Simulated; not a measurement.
# Ge (Fd-3m, 2 atoms in the cell): stress along the axis against strain, fitted and tested on a withheld row

System: Ge (Fd-3m, 2 atoms in the cell), 2 Ge in the cell. From the study “Ge (Fd-3m, 2 atoms in the cell) under uniaxial strain along [110]”.

Method: DFT PBEsol, scalar-relativistic, plane waves, PAW; PAW set soft_1. Settings shared by all rows: cutoff 420 eV, Gaussian occupations. At strain (%) -4, -3 and 4 the gap on the mesh is under 0.05 eV, where mesh and smearing no longer suit, so these members are left out. The PAW files were made for PBE; the program adapts parts of them to the functional of the run, but their partial waves stay those of PBE, an approximation that was not tested in this session. Only the zone centre was solved, so an instability at another wavevector cannot show here. The k mesh is shifted off Γ, so the gap on the mesh misses a band edge that lies there.

Stress is positive in compression; energies are extrapolated to zero smearing, and E0 is that at rest; members with a gap under 0.05 eV are left out; the edges not held and the atoms are relaxed in each cell; all runs use 12×12×12 k points and Gaussian smearing of 0.015 eV.

Computed values, one withheld:

```tsv
strain (%)	stress along the axis (GPa)
-2	2.602
-1	?
0	-0.009
1	-1.209
2	-2.340
3	-3.406
```

Fit the rows given and predict the stress along the axis at strain = -1 %.

**Law.** Hooke's law makes the stress proportional to the strain at first, and higher-order elasticity bends the line, so a parabola is fitted; stress is positive in compression. In symbols, σ = c0 + c1 x + c2 x², x in %, with stress along the axis in GPa.

**Fit.** Least squares on 5 rows gives c0 = -0.0077923, c1 = -1.23581 and c2 = 0.034456.

```tsv
strain (%)	computed	fit	computed − fit
-2	2.602	2.6017	0.0003
0	-0.009	-0.0078	-0.0012
1	-1.209	-1.2091	0.0001
2	-2.340	-2.3416	0.0016
3	-3.406	-3.4051	-0.0009
```

The slope at zero strain gives a Young’s modulus of −100 c1 = 124 GPa along [110].

**Prediction.** At strain = -1 % the law predicts 1.2625 GPa. The computed value is 1.261 GPa, 0.0015 below the prediction (0.1 % of it). The row lies between fitted rows, so this is an interpolation. The miss is 1.5 times the rms residual of the fit, 0.0010.

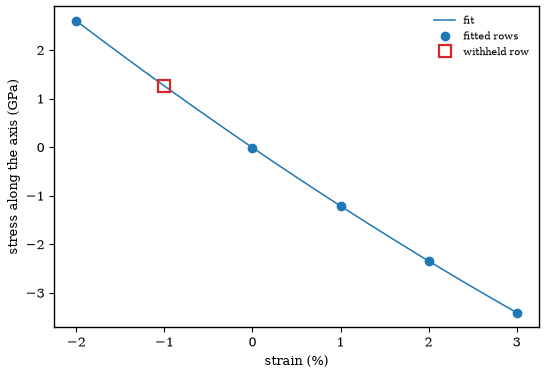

The rows, the fitted law and the withheld row.

Wall times in the study that this comes from, which may hold more runs than are used here (PBEsol, Ge, 2 atoms, cutoff 420 eV), all on 4 threads of Arm Neoverse V2, shared host:

| run | k-mesh | runs | wall time |
| --- | --- | --- | --- |
| cell relaxation | 14×14×14 | 1 | 4.3 s |
| cell relaxation | 12×12×12 | 6 | 5.4 to 17 s each |
| DFPT phonons | 12×12×12 | 6 | 16 to 42 s each |

[Logs are printed without paths, hosts, clocks, repeated set-up lines and the standing remarks that a program may print on its own settings, such as how far it seeks lower states.]

[Hosts, paths, dates, database ids (printed as entryN), source tags and the programs' standing remarks are cut or masked in the printed files.]
